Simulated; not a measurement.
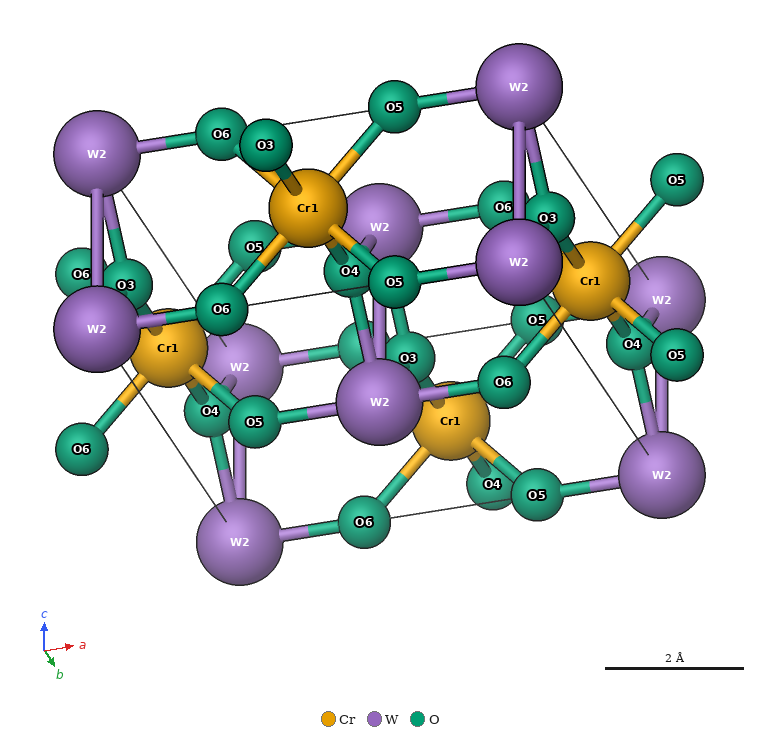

*The structure (ball-and-stick view of the cell 2 times as large as that of the calculation, set on its symmetry axes, seen at an oblique angle; bonded neighbours outside the cell are drawn too; atoms are numbered from 1 in the order of the input). An atom can appear more than once, as a periodic image.*

**Single-point calculation of CrWO4 (part 1 of 2)**

System: CrWO4 (Cmmm, 6 atoms in the cell).
Method: DFT PBEsol, spin-orbit coupling, plane waves, PAW.

The structure derives from a Materials Project entry. It belongs to a series of runs on one base structure; here: spin axis: a conventional axis. Figures and captions count atoms from 1; the log counts them from 0 in places.

The input
```yaml
crystal:
  lattice:
    - [3.236317236, -3.3540971171, 0.0]
    - [3.236317236, 3.3540971171, 0.0]
    - [0.0, 0.0, 2.9235175399]
  atoms:
    - { symbol: Cr, position: [0.5, 0.5, 0.5], spin: 3.0, spin_axis: [1.0, 0.0, 0.0] }
    - { symbol: W, position: [0.0, 0.0, 0.0] }
    - { symbol: O, position: [0.795302825, 0.204697175, 0.5] }
    - { symbol: O, position: [0.204697175, 0.795302825, 0.5] }
    - { symbol: O, position: [0.70493355, 0.70493355, 0.0] }
    - { symbol: O, position: [0.29506645, 0.29506645, 0.0] }
basis:
  ecutwfc: 420
kpoints:
  mp_grid: { grid: [8, 8, 12] }
hamiltonian:
  xc: pbesol
scf:
  occupations: { method: gaussian, width: 0.1 }
  convergence: { dr2_threshold: 1.0e-10 }
output:
  forces: true
  stress: true
  eigenvalues: true
  populations: true
magnetization:
  noncollinear: true
  spin_orbit: true
```

Machine: 1 thread of Intel Xeon @ 2.80GHz (Skylake/Cascade Lake), 24 GiB of memory available, shared host.

Run as:
```bash
dft run input.yaml --threads 1 --pin off --max-ram 2560MiB --backend cpu --events-out ev --progress --plain --runs-dir out
```

Output
```
Engine: dft, x86_64-unknown-linux-gnu
Pseudopotentials: kind: paw_fr
Pseudopotential: Cr, paw_fr, valence charge 14, recommended cutoff 420 eV (normal), Cr.paw#standard-fr
Pseudopotential: W, paw_fr, valence charge 14, recommended cutoff 420 eV (normal), W.paw#standard-fr
Pseudopotential: O, paw_fr, valence charge 6, recommended cutoff 420 eV (normal), O.paw#standard-fr
Functional definition: PBEsol
  exchange = pbesol_x
  correlation = pbesol_c
Crystal: 6 atoms, lattice volume = 63.469 Å³
Basis set: ecut = 420 eV, 1241 PW (Γ), exchange–correlation on 64×64×40 points (8 copies of the dense FFT grid, shifted against one another)
Bands: 64, of which v1, the nominal top of the filled ones, is band 52 counted from 1 (51 counted from 0)
Symmetry: 4 space group operations + 4 with time reversal
Magnetic group: BNS 65.486 (UNI 584), of the structure as read, at distance tolerance 4.0e-5 Å
k-points: 147 of 768 (time reversal used)
Projection manifold: j_resolved (fully-relativistic pseudo-atomic orbitals)
Non-local potential: Cr, projectors of the file, l = 0: 3, l = 1: 4, l = 2: 6, l = 3: 2
Non-local potential: W, projectors of the file, l = 0: 3, l = 1: 4, l = 2: 4, l = 3: 2
Non-local potential: O, projectors of the file, l = 0: 2, l = 1: 4, l = 2: 2
PAW form: soft (Blöchl's): semilocal exchange-correlation on the pseudo side does not see the compensation charge
PAW frozen core: Cr, regenerated for the run's functional, and the local potential with it (the file was generated under x = pbe(κ = 0.804, μ = 0.2195149727645171), c = pbe(β = 0.06672455060314922))
PAW frozen core: W, regenerated for the run's functional, and the local potential with it (the file was generated under x = pbe(κ = 0.804, μ = 0.2195149727645171), c = pbe(β = 0.06672455060314922))
PAW frozen core: O, regenerated for the run's functional, and the local potential with it (the file was generated under x = pbe(κ = 0.804, μ = 0.2195149727645171), c = pbe(β = 0.06672455060314922))
PAW one-centre angular grid: Cr, 590 points (default); XC on 64 Gauss nodes
PAW one-centre angular grid: W, 590 points (default); XC on 64 Gauss nodes
PAW one-centre angular grid: O, 110 points (default); XC on 64 Gauss nodes
Initial density: superposition of atomic densities (chi_scale 0.1, normalization cell, long waves kept (reshape's long-wave potential 0.05 eV rms))
Starting moments: Σ|m| = 3 μB on 1 of 6 sites
Initial wavefunctions: pseudopotential atomic-orbital guess
Functional: x = pbesol(κ = 0.804, μ = 0.12345679012345678), c = pbesol(β = 0.046)
SCF iter   1: F=—  HF=-15877.856505 eV  |F-HF|=—  |Δ(HF+E_count)|=         —  Δρ=1.38e-1  dr2=2.42e1  dr2_m=1.68e-1  ethr=3.10e-3  |M|=3.09e0 ∫|m|=3.16e0 μB  |m|>n=0.0e0 m-floor=0.0e0 τ_xc=1.2e-15 mc-row=0.0e0  β_m=1.00  ⟨swp⟩=6.2  Hψ=41221  notcnv=0  defer=12
preconditioner: auto → Kerker (q_TF=auto, 2.639 Å⁻¹)  [metal: Δε(μ)=0.004 eV  Ē_g=10.204 eV  σ=0.100 eV  W_gap=0.02  n_scr=18 (ndim 8)  ℏωp=28.0 eV  f_vac=0.000  D(μ)=4.28/eV (n_scr^D=46)]
spin=Noncollinear: Kerker preconditioning applied to the charge; magnetization (m_x, m_y, m_z) channels mix plain (no charge-response kernel on spin).
SCF iter   2: F=—  HF=-15875.699480 eV  |F-HF|=—  |Δ(HF+E_count)|=    2.16e0  Δρ=5.71e-2  dr2=2.75e0  dr2_m=7.31e-2  ethr=3.10e-3  |M|=3.18e0 ∫|m|=3.27e0 μB  |m|>n=0.0e0 m-floor=0.0e0 τ_xc=2.5e-3 mc-row=0.0e0  β_m=1.00  ⟨swp⟩=3.0  Hψ=20874  notcnv=0  defer=276
SCF iter   3: F=—  HF=-15875.454305 eV  |F-HF|=—  |Δ(HF+E_count)|=   2.45e-1  Δρ=3.43e-2  dr2=7.67e-1  dr2_m=3.06e-3  ethr=3.10e-3  |M|=3.21e0 ∫|m|=3.32e0 μB  |m|>n=0.0e0 m-floor=0.0e0 τ_xc=2.6e-3 mc-row=0.0e0  β_m=1.00  ⟨swp⟩=2.8  Hψ=16843  notcnv=0  defer=418
SCF iter   4: F=—  HF=-15875.440762 eV  |F-HF|=—  |Δ(HF+E_count)|=   1.35e-2  Δρ=2.04e-2  dr2=1.64e-1  dr2_m=1.51e-3  ethr=1.48e-3  |M|=3.21e0 ∫|m|=3.33e0 μB  |m|>n=0.0e0 m-floor=0.0e0 τ_xc=2.1e-3 mc-row=0.0e0  β_m=0.30  ⟨swp⟩=2.3  Hψ=14775  notcnv=0  defer=425
SCF iter   5: F=—  HF=-15875.455320 eV  |F-HF|=—  |Δ(HF+E_count)|=   1.46e-2  Δρ=7.31e-3  dr2=3.32e-2  dr2_m=1.73e-3  ethr=3.16e-4  |M|=3.21e0 ∫|m|=3.33e0 μB  |m|>n=0.0e0 m-floor=0.0e0 τ_xc=1.7e-3 mc-row=0.0e0  β_m=0.30  ⟨swp⟩=2.2  Hψ=15478  notcnv=0  defer=427
SCF iter   6: F=—  HF=-15875.460924 eV  |F-HF|=—  |Δ(HF+E_count)|=   5.60e-3  Δρ=3.91e-3  dr2=9.15e-3  dr2_m=6.14e-4  ethr=6.38e-5  |M|=3.22e0 ∫|m|=3.33e0 μB  |m|>n=0.0e0 m-floor=0.0e0 τ_xc=1.7e-3 mc-row=0.0e0  β_m=1.00  ⟨swp⟩=2.0  Hψ=12251  notcnv=0  defer=419
SCF iter   7: F=—  HF=-15875.466573 eV  |F-HF|=—  |Δ(HF+E_count)|=   5.65e-3  Δρ=2.19e-3  dr2=4.02e-3  dr2_m=5.86e-5  ethr=1.76e-5  |M|=3.23e0 ∫|m|=3.34e0 μB  |m|>n=0.0e0 m-floor=0.0e0 τ_xc=2.1e-3 mc-row=0.0e0  β_m=1.00  ⟨swp⟩=2.0  Hψ=16822  notcnv=0  defer=419
SCF iter   8: F=—  HF=-15875.469515 eV  |F-HF|=—  |Δ(HF+E_count)|=   2.94e-3  Δρ=8.47e-4  dr2=4.22e-4  dr2_m=6.24e-5  ethr=7.72e-6  |M|=3.22e0 ∫|m|=3.34e0 μB  |m|>n=0.0e0 m-floor=0.0e0 τ_xc=2.4e-3 mc-row=0.0e0  β_m=0.30  ⟨swp⟩=2.0  Hψ=9935  notcnv=0  defer=419
SCF iter   9: F=—  HF=-15875.470609 eV  |F-HF|=—  |Δ(HF+E_count)|=   1.09e-3  Δρ=6.04e-4  dr2=9.10e-5  dr2_m=6.17e-5  ethr=8.11e-7  |M|=3.22e0 ∫|m|=3.34e0 μB  |m|>n=0.0e0 m-floor=0.0e0 τ_xc=2.8e-3 mc-row=0.0e0  β_m=0.30  ⟨swp⟩=2.0  Hψ=16581  notcnv=0  defer=419
SCF iter  10: F=—  HF=-15875.471316 eV  |F-HF|=—  |Δ(HF+E_count)|=   7.07e-4  Δρ=5.31e-4  dr2=6.06e-5  dr2_m=4.64e-5  ethr=1.75e-7  |M|=3.22e0 ∫|m|=3.34e0 μB  |m|>n=0.0e0 m-floor=0.0e0 τ_xc=3.1e-3 mc-row=0.0e0  β_m=0.30  ⟨swp⟩=2.0  Hψ=16175  notcnv=0  defer=419
SCF iter  11: F=—  HF=-15875.471733 eV  |F-HF|=—  |Δ(HF+E_count)|=   4.17e-4  Δρ=4.55e-4  dr2=1.63e-5  dr2_m=3.34e-5  ethr=1.17e-7  |M|=3.22e0 ∫|m|=3.34e0 μB  |m|>n=0.0e0 m-floor=0.0e0 τ_xc=3.3e-3 mc-row=0.0e0  β_m=0.30  ⟨swp⟩=2.0  Hψ=16608  notcnv=0  defer=419
SCF iter  12: F=—  HF=-15875.471921 eV  |F-HF|=—  |Δ(HF+E_count)|=   1.88e-4  Δρ=3.94e-4  dr2=4.82e-6  dr2_m=2.47e-5  ethr=3.13e-8  |M|=3.22e0 ∫|m|=3.34e0 μB  |m|>n=0.0e0 m-floor=0.0e0 τ_xc=3.5e-3 mc-row=0.0e0  β_m=0.30  ⟨swp⟩=2.0  Hψ=16310  notcnv=0  defer=419
SCF iter  13: F=—  HF=-15875.472024 eV  |F-HF|=—  |Δ(HF+E_count)|=   1.03e-4  Δρ=3.30e-4  dr2=1.06e-6  dr2_m=1.71e-5  ethr=9.27e-9  |M|=3.22e0 ∫|m|=3.33e0 μB  |m|>n=0.0e0 m-floor=0.0e0 τ_xc=3.7e-3 mc-row=0.0e0  β_m=0.30  ⟨swp⟩=2.0  Hψ=16734  notcnv=0  defer=475
SCF iter  14: F=—  HF=-15875.472079 eV  |F-HF|=—  |Δ(HF+E_count)|=   5.51e-5  Δρ=2.70e-4  dr2=4.16e-7  dr2_m=1.14e-5  ethr=2.04e-9  |M|=3.22e0 ∫|m|=3.33e0 μB  |m|>n=0.0e0 m-floor=0.0e0 τ_xc=3.8e-3 mc-row=0.0e0  β_m=0.30  ⟨swp⟩=2.1  Hψ=16666  notcnv=0  defer=475
SCF iter  15: F=—  HF=-15875.472095 eV  |F-HF|=—  |Δ(HF+E_count)|=   1.60e-5  Δρ=2.42e-4  dr2=1.13e-6  dr2_m=9.02e-6  ethr=8.01e-10  |M|=3.22e0 ∫|m|=3.33e0 μB  |m|>n=0.0e0 m-floor=0.0e0 τ_xc=3.9e-3 mc-row=0.0e0  β_m=0.30  ⟨swp⟩=2.0  Hψ=16352  notcnv=0  defer=475
Mixer restart at iter 15: flushing history
spin-set hold released at iteration 15 (site moments' squared step at or under half its running peak, from the soft ceiling on): the magnetisation degrees of freedom join the quasi-Newton model from the next iteration; the mixer history was flushed
SCF iter  16: F=—  HF=-15875.472111 eV  |F-HF|=—  |Δ(HF+E_count)|=   1.57e-5  Δρ=1.94e-4  dr2=4.21e-7  dr2_m=5.79e-6  ethr=8.01e-10  |M|=3.22e0 ∫|m|=3.33e0 μB  |m|>n=0.0e0 m-floor=0.0e0 τ_xc=3.9e-3 mc-row=0.0e0  β_m=0.65  ⟨swp⟩=2.0  Hψ=16339  notcnv=0  defer=475
SCF iter  17: F=—  HF=-15875.472130 eV  |F-HF|=—  |Δ(HF+E_count)|=   1.89e-5  Δρ=5.25e-5  dr2=1.08e-6  dr2_m=4.08e-7  ethr=8.01e-10  |M|=3.22e0 ∫|m|=3.33e0 μB  |m|>n=0.0e0 m-floor=0.0e0 τ_xc=4.2e-3 mc-row=0.0e0  β_m=0.69  ⟨swp⟩=3.0  Hψ=18425  notcnv=0  defer=475
SCF iter  18: F=—  HF=-15875.472130 eV  |F-HF|=—  |Δ(HF+E_count)|=   7.18e-8  Δρ=1.55e-5  dr2=8.83e-8  dr2_m=3.66e-8  ethr=8.01e-10  |M|=3.22e0 ∫|m|=3.33e0 μB  |m|>n=0.0e0 m-floor=0.0e0 τ_xc=4.2e-3 mc-row=0.0e0  β_m=0.78  ⟨swp⟩=2.0  Hψ=16186  notcnv=0  defer=475
SCF iter  19: F=—  HF=-15875.472130 eV  |F-HF|=—  |Δ(HF+E_count)|=   1.74e-8  Δρ=4.90e-6  dr2=3.25e-9  dr2_m=3.67e-9  ethr=1.70e-10  |M|=3.22e0 ∫|m|=3.33e0 μB  |m|>n=0.0e0 m-floor=0.0e0 τ_xc=4.2e-3 mc-row=0.0e0  β_m=0.89  ⟨swp⟩=2.0  Hψ=15257  notcnv=0  defer=475
SCF iter  20: F=—  HF=-15875.472130 eV  |F-HF|=—  |Δ(HF+E_count)|=   1.90e-9  Δρ=1.04e-6  dr2=7.40e-10  dr2_m=9.92e-11  ethr=6.25e-12  |M|=3.22e0 ∫|m|=3.33e0 μB  |m|>n=0.0e0 m-floor=0.0e0 τ_xc=4.2e-3 mc-row=0.0e0  β_m=0.86  ⟨swp⟩=2.0  Hψ=16307  notcnv=0  defer=475
SCF iter  21: F=—  HF=-15875.472130 eV  |F-HF|=—  |Δ(HF+E_count)|=  4.73e-11  Δρ=5.16e-7  dr2=1.15e-10  dr2_m=1.24e-11  ethr=1.42e-12  |M|=3.22e0 ∫|m|=3.33e0 μB  |m|>n=0.0e0 m-floor=0.0e0 τ_xc=4.2e-3 mc-row=0.0e0  β_m=0.90  ⟨swp⟩=2.0  Hψ=14175  notcnv=0  defer=475
SCF iter  22: F=-15875.472130 eV  HF=-15875.472130 eV  |F-HF|=1.46e-11  |Δ(HF+E_count)|=    0.00e0  Δρ=1.58e-7  dr2=2.29e-11  dr2_m=1.22e-12  ethr=1.00e-12  |M|=3.22e0 ∫|m|=3.33e0 μB  |m|>n=0.0e0 m-floor=0.0e0 τ_xc=4.2e-3 mc-row=0.0e0  ⟨swp⟩=11.2  Hψ=37149  notcnv=0
SCF 1 converged in 22 iterations: F = -15875.472130 eV  dr2 = 2.29e-11
  greatest PAW one-centre occupation: 1.000 electrons in one spin orbital (limit 2), on the Cr atom at site 0 (counted from 0), in its partial waves of l = 0
```

Run time: the PBEsol single point with spin-orbit coupling behind this (6 atoms in its input) took 4.4 min of wall time on one thread of Intel Xeon at 2.8 GHz (Skylake/Cascade Lake). The machine was shared, and the program was a development build.
